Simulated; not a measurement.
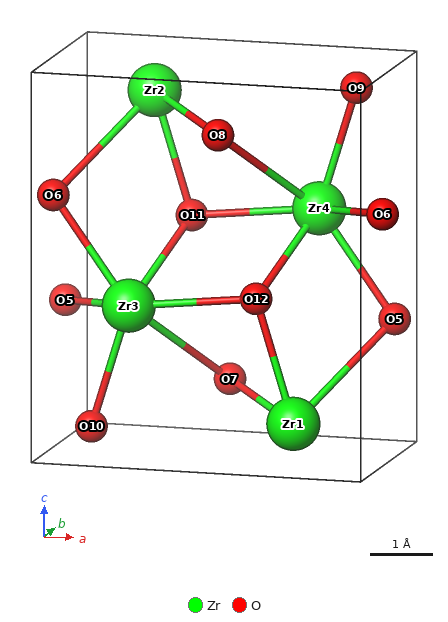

The structure (ball-and-stick view of the cell of the calculation, seen slightly off an axis; atoms are numbered from 1 in the order of the input).

## Single-point calculation, with input and output: ZrO2

- system: ZrO2 (12 atoms in the cell)
- method: DFT PBEsol, scalar-relativistic, plane waves, PAW, PAW set soft_1, no spin polarisation

The structure derives from a Materials Project entry. Figures and captions count atoms from 1; the log counts them from 0 in places.

### The program's output
```
Warning: [file] the record states the generating functional pbe (its physics header spells it `PBE`), which answers neither for hamiltonian.xc's functional nor for the pbesol family's — results may be inconsistent (PPs are generated against a specific XC)
Warning: [file] the record states the generating functional pbe (its physics header spells it `PBE`), which answers neither for hamiltonian.xc's functional nor for the pbesol family's — results may be inconsistent (PPs are generated against a specific XC)
Engine: dft, aarch64-unknown-linux-gnu
Pseudopotentials: kind: paw
Pseudopotential: Zr, paw, valence charge 12, recommended cutoff 420 eV (normal), [file]
Pseudopotential: O, paw, valence charge 6, recommended cutoff 420 eV (normal), [file]
Functional definition: PBEsol
  exchange = pbesol_x
  correlation = pbesol_c
Crystal: 12 atoms, lattice volume = 119.271 Å³
Basis set: ecut = 520 eV, 3169 PW (Γ), exchange–correlation on 90×50×100 points (8 copies of the dense FFT grid, shifted against one another)
Bands: 60, of which v1, the nominal top of the filled ones, is band 48 counted from 1 (47 counted from 0)
Symmetry: 8 space group operations
Space group: Pnma (ITA 62), of the structure as read, at distance tolerance 4.9e-5 Å
k-points: 45 of 128
Non-local potential: Zr, projectors of the file, l = 0: 3, l = 1: 2, l = 2: 2, l = 3: 1
Non-local potential: O, projectors of the file, l = 0: 2, l = 1: 2, l = 2: 1
PAW form: soft (Blöchl's): semilocal exchange-correlation on the pseudo side does not see the compensation charge
PAW frozen core: Zr, regenerated for the run's functional, and the local potential with it (the file was generated under x = pbe(κ = 0.804, μ = 0.2195149727645171), c = pbe(β = 0.06672455060314922))
PAW frozen core: O, regenerated for the run's functional, and the local potential with it (the file was generated under x = pbe(κ = 0.804, μ = 0.2195149727645171), c = pbe(β = 0.06672455060314922))
PAW one-centre angular grid: Zr, 590 points (default); XC on 64 Gauss nodes
PAW one-centre angular grid: O, 110 points (default); XC on 64 Gauss nodes
Initial density: superposition of atomic densities (chi_scale 0.1, normalization cell, long waves kept (reshape's long-wave potential 0.00 eV rms))
Initial wavefunctions: pseudopotential atomic-orbital guess
Functional: x = pbesol(κ = 0.804, μ = 0.12345679012345678), c = pbesol(β = 0.046)
SCF iter   1: F=—  HF=-21022.312041 eV  |F-HF|=—  |Δ(HF+E_count)|=         —  Δρ=5.49e-2  dr2=2.34e0  ethr=3.10e-3  ⟨swp⟩=5.6  Hψ=10144  notcnv=0
preconditioner: auto → Resta (q_TF=auto, 2.631 Å⁻¹)  ε∞=4.5  [insulator: Δε(μ)=2.669 eV  Ē_g=17.044 eV  σ=0.050 eV  W_gap=1.00  n_scr=38 (ndim 8)  ℏωp=31.9 eV  f_vac=0.000  D(μ)=0.00/eV (n_scr^D=0)  ε∞_Penn≈4.5]
SCF iter   2: F=—  HF=-21022.357890 eV  |F-HF|=—  |Δ(HF+E_count)|=   4.58e-2  Δρ=3.02e-2  dr2=6.29e-1  ethr=2.43e-3  ⟨swp⟩=2.9  Hψ=4762  notcnv=0  defer=224
SCF iter   3: F=—  HF=-21022.439139 eV  |F-HF|=—  |Δ(HF+E_count)|=   8.12e-2  Δρ=1.47e-2  dr2=1.89e-1  ethr=6.55e-4  ⟨swp⟩=2.0  Hψ=4048  notcnv=0  defer=224
SCF iter   4: F=—  HF=-21022.425371 eV  |F-HF|=—  |Δ(HF+E_count)|=   1.38e-2  Δρ=2.22e-3  dr2=4.00e-3  ethr=1.97e-4  ⟨swp⟩=2.0  Hψ=3935  notcnv=0  defer=224
SCF iter   5: F=—  HF=-21022.427763 eV  |F-HF|=—  |Δ(HF+E_count)|=   2.39e-3  Δρ=1.41e-3  dr2=1.82e-3  ethr=4.16e-6  ⟨swp⟩=2.0  Hψ=4382  notcnv=0  defer=222
SCF iter   6: F=—  HF=-21022.427537 eV  |F-HF|=—  |Δ(HF+E_count)|=   2.26e-4  Δρ=2.27e-4  dr2=3.04e-5  ethr=1.90e-6  ⟨swp⟩=2.0  Hψ=3910  notcnv=0  defer=222
SCF iter   7: F=—  HF=-21022.427577 eV  |F-HF|=—  |Δ(HF+E_count)|=   4.07e-5  Δρ=3.13e-5  dr2=9.00e-7  ethr=3.17e-8  ⟨swp⟩=2.8  Hψ=5113  notcnv=0  defer=222
SCF iter   8: F=-21022.427578 eV  HF=-21022.427578 eV  |F-HF|=7.72e-9  |Δ(HF+E_count)|=   5.33e-7  Δρ=4.83e-6  dr2=1.80e-8  ethr=1.04e-10  ⟨swp⟩=15.6  Hψ=19782  notcnv=0
SCF 1 converged in 8 iterations: F = -21022.427578 eV  dr2 = 1.80e-8
  greatest PAW one-centre occupation: 0.996 electrons in one spin orbital (limit 2), on the Zr atom at site 3 (counted from 0), in its partial waves of l = 0
```

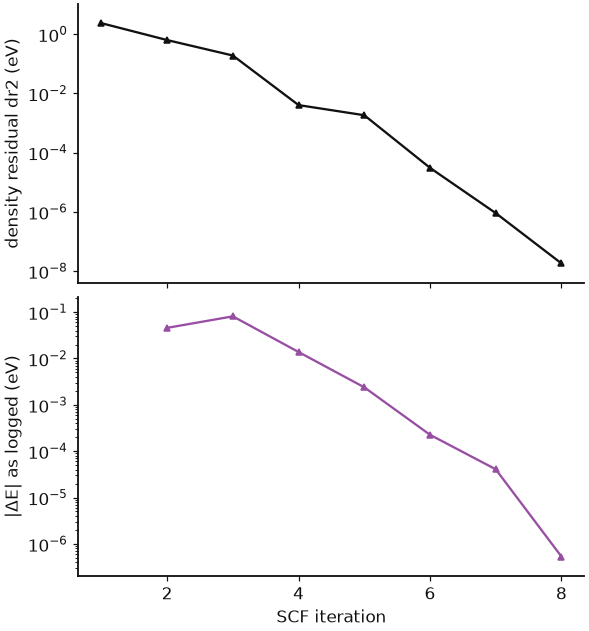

Convergence of the self-consistent field: density residual dr2 and size of the energy change against the SCF iteration. The residual falls at every step.

```
SCF converged after 8 iterations
Free energy (F): -21022.427578 eV
Harris-Foulkes:  -21022.427578 eV  (|F-HF|=7.72e-9)
Internal energy: -21022.427578 eV  (E = F + TS)
E sigma→0 (E₀):  -21022.427578 eV
Fermi energy:    15.042377 eV
--- Per-component energies (eV) ---
  E_band       = -94.228854
  E_kinetic    = 2622.392002
  E_local      = -3743.535417  (includes V_loc(G=0)·N_el)
  E_nonlocal   = 715.939749
  E_hartree    = 1252.245881
  E_xc         = -1190.408288
  E_vxc        = -1468.976421  (∫ρ·V_xc dr)
  E_paw        = -12892.249995  (= ΣΔE_a)
  E_vpaw       = -724.542006  (= ΣTr[D̂ρ^β])
  E_aug_tail   = 0.001657  (compensation charges beyond the density's cutoff)
  E_ewald      = -7787.758356
  E_core_change = 0.945187  (= ΣΔE_core)
  E_smearing   = -0.000000  (= −TS)
  E_closure    = -0.000000  (closes the sum)
  Σ components = -21022.427578   (vs F -21022.427578, Δ=0.00e0)
--- Forces (eV/Å), atoms counted from 1 ---
  atom   1  Zr     0.00128638     0.00000000    -0.00093982
  atom   2  Zr    -0.00128638     0.00000000     0.00093982
  atom   3  Zr     0.00128638     0.00000000     0.00093982
  atom   4  Zr    -0.00128638     0.00000000    -0.00093982
  atom   5  O     -0.00047409     0.00000000     0.00053236
  atom   6  O      0.00047409     0.00000000    -0.00053236
  atom   7  O     -0.00047409    -0.00000000    -0.00053236
  atom   8  O      0.00047409    -0.00000000     0.00053236
  atom   9  O     -0.00124376     0.00000000    -0.00095765
  atom  10  O      0.00124376     0.00000000     0.00095765
  atom  11  O     -0.00124376     0.00000000     0.00095765
  atom  12  O      0.00124376     0.00000000    -0.00095765
  max |Σ_I F_I| component: 8.67e-19 eV/Å
--- Stress (GPa, compression-positive) ---
        0.008992       0.000000       0.000000
        0.000000       0.012037       0.000000
        0.000000       0.000000      -0.005963
  P = ⅓ Tr σ = 0.0050 GPa (0.050 kbar)
--- Band table (eV; the first three rows and the last of 45) ---
  k-point 0: bands = ["-34.1103", "-34.0411", "-34.0399", "-34.0294", "-12.9351", "-12.6848", "-12.5521", "-12.3411", "-12.2426", "-12.1202", "-12.0723", "-11.9688", "-11.9531", "-11.9294", "-11.9160", "-11.9044", "-4.8387", "-3.3832", "-3.0081", "-2.6468", "-2.5621", "-2.5028", "-2.2833", "-2.2047", "8.4773", "8.5765", "8.7715", "9.0569", "9.3908", "9.5003", "9.5558", "9.6525", "9.9971", "10.1420", "10.2127", "10.3026", "10.9496", "11.0668", "11.1591", "11.4850", "11.6780", "11.9055", "12.3723", "12.6376", "12.6992", "13.3173", "13.5687", "13.6245", "16.4603", "17.4751", "17.5514", "17.8257", "18.5522", "18.6253", "18.7644", "19.3694", "19.3923", "19.7249", "19.8656", "19.8701"]
  k-point 1: bands = ["-34.1029", "-34.0604", "-34.0293", "-34.0282", "-12.8721", "-12.6031", "-12.5047", "-12.4855", "-12.2056", "-12.1164", "-12.0698", "-12.0577", "-11.9768", "-11.9259", "-11.9247", "-11.9119", "-4.6096", "-3.3813", "-3.2553", "-2.7360", "-2.4696", "-2.4442", "-2.2819", "-2.2245", "8.2944", "8.5460", "8.8107", "8.8914", "9.1957", "9.2780", "9.6639", "9.9390", "10.0084", "10.2104", "10.4453", "10.6805", "10.8361", "11.1440", "11.2267", "11.3013", "11.6695", "12.1109", "12.3797", "12.4833", "12.9684", "13.2476", "13.3101", "13.4274", "16.7650", "17.4432", "17.6352", "17.9303", "18.3568", "18.4542", "18.4553", "18.9200", "19.6477", "19.7982", "19.9680", "20.0035"]
  k-point 2: bands = ["-34.0839", "-34.0839", "-34.0266", "-34.0266", "-12.7100", "-12.7100", "-12.4052", "-12.4052", "-12.2996", "-12.2996", "-12.0203", "-12.0203", "-11.9934", "-11.9934", "-11.9154", "-11.9154", "-4.0370", "-4.0370", "-2.9749", "-2.9749", "-2.4043", "-2.4043", "-2.2715", "-2.2715", "8.3154", "8.3154", "8.6696", "8.6696", "9.5683", "9.5683", "9.6329", "9.6329", "10.0971", "10.0971", "10.6878", "10.6878", "10.8340", "10.8340", "11.6905", "11.6905", "11.9447", "11.9447", "12.3425", "12.3425", "13.0091", "13.0091", "13.2322", "13.2322", "17.2924", "17.2924", "18.0017", "18.0017", "18.2002", "18.2002", "18.2102", "18.2102", "19.7937", "19.7937", "20.0436", "20.0436"]
  k-point 44: bands = ["-34.0166", "-34.0166", "-34.0166", "-34.0166", "-12.7965", "-12.7965", "-12.7965", "-12.7965", "-12.2010", "-12.2010", "-12.2010", "-12.2010", "-12.0571", "-12.0571", "-12.0571", "-12.0571", "-3.2043", "-3.2043", "-3.2043", "-3.2043", "-2.4985", "-2.4985", "-2.4985", "-2.4985", "8.2788", "8.2788", "8.2788", "8.2788", "9.1251", "9.1251", "9.1251", "9.1251", "10.4039", "10.4039", "10.4039", "10.4039", "11.9287", "11.9287", "11.9287", "11.9287", "12.3476", "12.3476", "12.3476", "12.3476", "12.8183", "12.8183", "12.8183", "12.8183", "18.8772", "18.8772", "18.8772", "18.8772", "19.1841", "19.1841", "19.1841", "19.1841", "20.2553", "20.2553", "20.2553", "20.2553"]
```

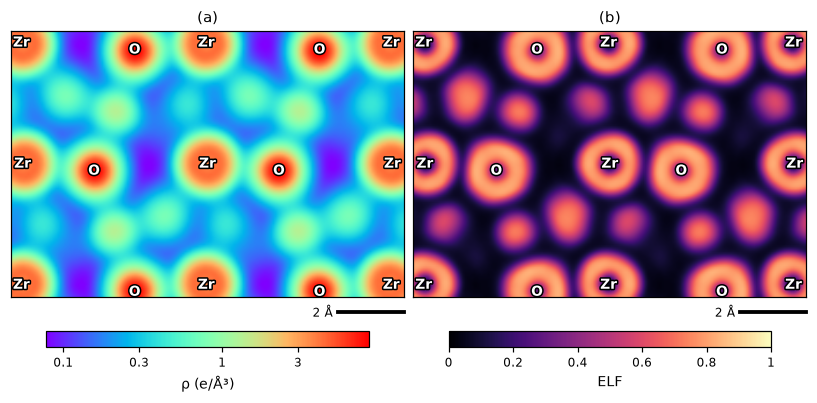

(a) valence pseudo-density; (b) ELF on the (011̄) plane of the conventional cell. Zr–O (2.16 Å): ρ is about 0.59 e/Å³ halfway; the ELF peaks at about 0.85 in the valence shell of O, 0.6 Å from its nucleus, and drops to about 0.20 between the two atoms. Away from the nuclei the density in this plane falls to 0.08 e/Å³ at its lowest. The strong features right at Zr lie inside the PAW spheres (semicore, d or f shells) and say nothing about bonding. The fields are those of the smooth PAW valence density.

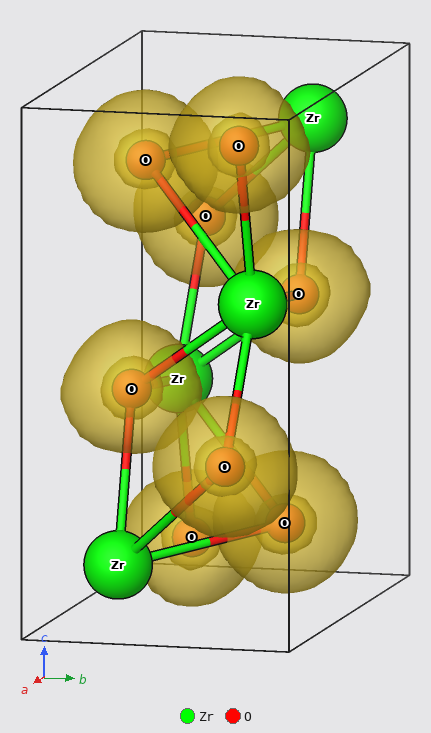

Isosurface of the electron localisation function at 0.7 (yellow), seen slightly off an axis. Only the valence region is drawn (cores and ρ < 0.01 e/Å³ removed). Sticks mark near contacts. The outline is the cell set on symmetry axes. Values along the shortest contacts: Zr–O (2.13 Å): the ELF peaks at about 0.85 in the valence shell of O, 0.6 Å from its nucleus, and drops to about 0.20 between the two atoms. Zr–O (2.17 Å): the ELF peaks at about 0.85 in the valence shell of O, 0.7 Å from its nucleus, and drops to about 0.25 between the two atoms.

The run was set up as follows.

### The input
```yaml
crystal:
  lattice:
    - [5.5525413601, 0.0, 0.0]
    - [0.0, 3.3191707467, 0.0]
    - [0.0, 0.0, 6.4716372338]
  atoms:
    - { symbol: Zr, position: [0.7532561279, 0.25, 0.1110261119] }
    - { symbol: Zr, position: [0.2467438721, 0.75, 0.8889738881] }
    - { symbol: Zr, position: [0.2532561279, 0.25, 0.3889738881] }
    - { symbol: Zr, position: [0.7467438721, 0.75, 0.6110261119] }
    - { symbol: O, position: [0.9757016428, 0.75, 0.338857752] }
    - { symbol: O, position: [0.0242983572, 0.25, 0.661142248] }
    - { symbol: O, position: [0.4757016428, 0.75, 0.161142248] }
    - { symbol: O, position: [0.5242983572, 0.25, 0.838857752] }
    - { symbol: O, position: [0.8599453482, 0.75, 0.9254441571] }
    - { symbol: O, position: [0.1400546518, 0.25, 0.0745558429] }
    - { symbol: O, position: [0.3599453482, 0.75, 0.5745558429] }
    - { symbol: O, position: [0.6400546518, 0.25, 0.4254441571] }
basis:
  ecutwfc: 520.0
kpoints:
  mp_grid: { grid: [4, 8, 4] }
hamiltonian:
  xc: pbesol
  pseudopotentials: { kind: paw, paw: { folder: soft_1 } }
scf:
  occupations: { method: gaussian, width: 0.05 }
output:
  forces: true
  stress: true
  eigenvalues: true
  write_density: true
  write_potential: true
  elf: true
  volumetric_format: npy
```

Launch command:
```bash
dft run input.yaml --threads 4 --pin off --max-ram 8192MiB --backend cpu --events-out ev --progress --plain --runs-dir out
```

### Results in brief

```csv
quantity,value
outcome,converged
space group (tolerance 0.01 Å),Pnma (62)
electrons treated,96
free energy,−21022.4276 eV
Fermi energy,15.042 eV
gap on the k-point mesh,2.84 eV
pressure,0.01 GPa
largest force (length of the vector),0.002 eV/Å
hardware,"4 threads of Arm Neoverse N1, 98 GiB of memory available, shared host"
wall time,19 s (CPU time 74 s)
peak memory,0.71 GiB
```

### Remarks

Warnings of the run: the PAW datasets were made with another functional.
